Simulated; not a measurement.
# Formation energy and levels of the vacancy V_C (site 1) in SiC (P6_3mc), part 3 of 3

Wanted: the transition levels of a vacancy in SiC (P6_3mc), from a cell of 108 host atoms with 1 C taken out.

Place-levels on r2SCAN runs: charge-transition levels and formation energies with image-charge correction and potential alignment at the atomic sites; PAW set soft_1.

So far. Step 3 (place-levels, r2SCAN): Under r2SCAN the gap is 2.37 eV, (+2/+1) 1.24, (+1/0) 1.41, (0/−1) 2.40 (outside the gap), (−1/−2) 2.33 eV; the steps are inverted, so the lowest state changes at (0/−2) 2.37 eV.

## Step 4: Effect of the sampling

The relaxations' own energies give the levels at their sampling, for comparison.

Input file levels.relax_mesh.yaml:

```yaml
host:
  run: host.relax.run
states: [qm2.relax.run, qm2_M2.relax.run, qm1_M1.relax.run, q0.relax.run, q0_M2.relax.run, qp1_M1.relax.run, qp2.relax.run, qp2_M2.relax.run]
chemical_potentials:
  C:
    energy: -251.553391
    dataset: "<sha256 of the dataset>"
```

Command:

```bash
> dft place-levels levels.relax_mesh.yaml -- --threads 4 --pin off --max-ram 15073MiB
```

Numbers of over 12 decimals in the logs are rounded to 6 here.

Log:

```text
(+2/+1) 0.963 eV above the valence edge, 1.415 eV under the conduction edge
(+1/0) 1.323 eV above the valence edge, 1.055 eV under the conduction edge
(0/-1) 2.249 eV above the valence edge, 0.129 eV under the conduction edge
(-1/-2) 2.266 eV above the valence edge, 0.112 eV under the conduction edge
formation energy of charge +2: +2.862 eV with the Fermi level at the valence edge
formation energy of charge +1: +3.825 eV with the Fermi level at the valence edge
formation energy of charge 0: +5.148 eV with the Fermi level at the valence edge
formation energy of charge -1: +7.398 eV with the Fermi level at the valence edge
formation energy of charge -2: +9.664 eV with the Fermi level at the valence edge
  edges by r2scan, gap 2.378 eV; the host is sampled to repeats of 16.00 Å
[... the lines on each state left out ...]
```

It took 0.28 s on 4 threads of Arm Neoverse V2, shared host.

Levels between neighbouring charges, in eV above the valence top:

```csv
,gap (eV),(+2/+1),(+1/0),(0/−1),(−1/−2)
"one point at (¼, ¼, ¼)",2.38,0.96,1.32,2.25,2.27
a 2×2×2 shifted mesh,2.37,1.24,1.41,2.40,2.33
```

Going from one point at (¼, ¼, ¼) to a 2×2×2 shifted mesh moves the levels that carry no band-filling term by up to 0.28 eV and formation energies against the elements by up to 0.45 eV.

## Step 5: Levels against the band edges, PBEsol

PBEsol on the same structure is run to see how far the result rests on the functional, though not on the errors that semilocal functionals share.

Input file qm2.pbesol/input.yaml:

```yaml
crystal:
  checkpoint: "../qm2.relax.run"
  host: checkpoint
total_charge: -2
basis:
  ecutwfc: 420
  xc_grid: 2
hamiltonian:
  xc: pbesol
  pseudopotentials: { kind: paw, paw: { folder: soft_1 }, xc_functional: pbe }
kpoints:
  mp_grid: { grid: [2, 2, 2], shift: [0.5, 0.5, 0.5] }
scf:
  occupations: { method: fermi_dirac, width: 0.01 }
  max_iter: 60
output:
  forces: true
  eigenvalues: true
  charged_corrections:
    epsilon: [7.09, 7.09, 7.35]
    static_epsilon: [10.43, 10.43, 10.95]
    defect_position: [0.555556, 0.444444, 0.541528]
  eigenstates: { localisation: true }
  populations: true
  band_densities: [{ bands: [v1, v1] }, { bands: [c1, c1] }]
  write_density: true
  write_potential: true
  volumetric_format: npy
checkpoint:
  write: "../qm2.pbesol.run"
  compress: false
  write_wavefunctions: false
  write_every: 100000
```

The job ended after 2.1 min (4 threads; peak memory 6 GiB; 8.4 min of CPU time).

Input file levels.pbesol.yaml:

```yaml
host:
  run: host.pbesol.run
  levels_from: { run: edges.pbesol.run }
states: [qm2.pbesol.run, qm2_M2.pbesol.run, qm1_M1.pbesol.run, q0.pbesol.run, q0_M2.pbesol.run, qp1_M1.pbesol.run, qp2.pbesol.run, qp2_M2.pbesol.run]
geometry_from:
  qm2.pbesol.run: qm2.relax.run
  qm2_M2.pbesol.run: qm2_M2.relax.run
  qm1_M1.pbesol.run: qm1_M1.relax.run
  q0.pbesol.run: q0.relax.run
  q0_M2.pbesol.run: q0_M2.relax.run
  qp1_M1.pbesol.run: qp1_M1.relax.run
  qp2.pbesol.run: qp2.relax.run
  qp2_M2.pbesol.run: qp2_M2.relax.run
  host.pbesol.run: host.relax.run
chemical_potentials:
  C:
    energy: -246.668769
    dataset: "<sha256 of the dataset>"
```

Command:

```bash
> dft place-levels levels.pbesol.yaml -- --threads 4 --pin off --max-ram 15073MiB
```

Log:

```text
(+2/+1) 1.070 eV above the valence edge, 0.829 eV under the conduction edge
(+1/0) 1.137 eV above the valence edge, 0.761 eV under the conduction edge
(0/-1) 2.193 eV above the valence edge, in the conduction band; not on the lower envelope
(-1/-2) 2.052 eV above the valence edge (+2.110 eV without the band-filling correction), in the conduction band; not on the lower envelope
[...]
formation energy of charge +2: +2.138 eV with the Fermi level at the valence edge
formation energy of charge +1: +3.207 eV with the Fermi level at the valence edge
formation energy of charge 0: +4.344 eV with the Fermi level at the valence edge
formation energy of charge -1: +6.537 eV with the Fermi level at the valence edge
formation energy of charge -2: +8.589 eV with the Fermi level at the valence edge
  edges by pbesol of host.levels_from (edges.pbesol.run), its mesh sampled to repeats of 30.22 Å (the valence edge +0.076 eV and the conduction edge -0.222 eV from those of the host's own run), gap 1.899 eV; the host is sampled to repeats of 18.47 Å
[... the lines on each state left out ...]
```

Run time: 0.62 s. Hardware: 4 threads.

Under PBEsol the gap is 1.90 eV, (+2/+1) 1.07, (+1/0) 1.14, (0/−1) 2.19 (outside the gap), (−1/−2) 2.05 (outside the gap) (with band filling) eV.

## Step 6: Cost and result

Levels between neighbouring charges, in eV above each run's own valence top:

```csv
,gap (eV),(+2/+1),(+1/0),(0/−1),(−1/−2),CPU time a state at this stage (restarts are quicker than cold starts)
"r2SCAN, 2×2×2 shifted mesh",2.37,1.24,1.41,2.40,2.33,25 min
"PBEsol on r2SCAN structures, 2×2×2 shifted mesh",1.90,1.07,1.14,2.19,2.05,14 min
```

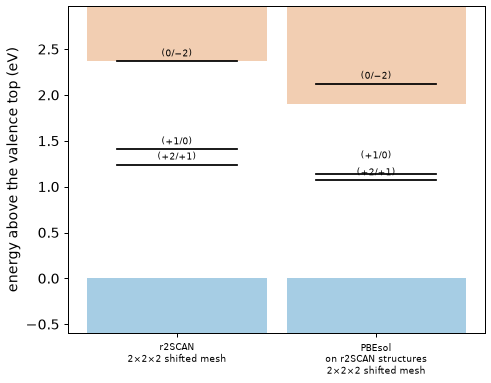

Levels between stable charges at each rung, each against its own band edges (shaded).

## Step 7: Outcome

| Item | Value |
| --- | --- |
| gap of the host | 2.37 eV (r2SCAN) |
| level (plus 2/plus 1) | 1.24 eV above the valence top |
| level (plus 1/0) | 1.41 eV above the valence top |
| level (0/minus 1) | 2.40 eV above the valence top, past the conduction bottom, not a change between lowest states |
| level (minus 1/minus 2) | 2.33 eV above the valence top, not a change between lowest states |
| lowest of the charges placed, just above the valence top (0.02 eV) | +2 |
| lowest of the charges placed, just below the conduction bottom (0.02 eV) | 0 |
| lowest formation energy at mid-gap of the charges run, C-rich | 4.78 eV |
| lowest formation energy at mid-gap of the charges run, Si-rich | 4.07 eV |

What this shows: Of the charges placed (−2, −1, 0, +1 and +2), the lowest changes at 1.24 eV (+2/+1) and 1.41 eV (+1/0) above the valence top, in a gap of 2.37 eV. (0/−1) and (−1/−2) lie 0.03 and 0.03 eV from a band edge, less than the doubt on such levels. Charges above +2 were not placed, so these runs say nothing of levels that involve them. States placed: +2 at 0 μB and 2 μB; +1 at 1 μB; 0 at 0 μB and 2 μB; −1 at 1 μB; −2 at 0 μB and 2 μB. Other spin states or structures, where not listed, weren't placed. Going from one point at (¼, ¼, ¼) to a 2×2×2 shifted mesh moves the levels that carry no band-filling term by up to 0.28 eV and formation energies against the elements by up to 0.45 eV. The program doubts the alignment of potentials for at least one state, a sign that the cell is small. Keep in mind: r2SCAN makes the gap too small and tends to spread out bound carriers; force components of up to 0.46 eV/Å remain in a run at the final settings.

Calculation against experiment:

```
                             quantity  measured           PBEsol           r2SCAN
band gap (least gap of the host) (eV)      3.03  1.90 (-1.13 eV)  2.37 (-0.66 eV)
```

Measured values from arxiv:1806.04908 (2018).

How well it matches: For the band gap, of the levels listed nearest comes r2SCAN (-0.66 eV, a clear miss) and farthest PBEsol (-1.13 eV, a clear miss). Local and semilocal functionals usually give gaps below the measured ones. Zero-point and thermal motion shift the measured gap.

[Logs are printed without paths, hosts, clocks, repeated set-up lines and the standing remarks that a program may print on its own settings, such as how far it seeks lower states.]

[Hosts, paths, dates, database ids (printed as entryN), source tags and the programs' standing remarks are cut or masked in the printed files.]

[Where a table of states has a column of steps, it counts the stored structures, which are thinned; the runs took as many ionic steps or more.]

[A defect's name tells the site on which it was built; relaxed atoms can leave that site.]

[For some hosts the program warned that the k-mesh of the response run may be too coarse for force constants and the static dielectric constant; such warnings are not shown here.]
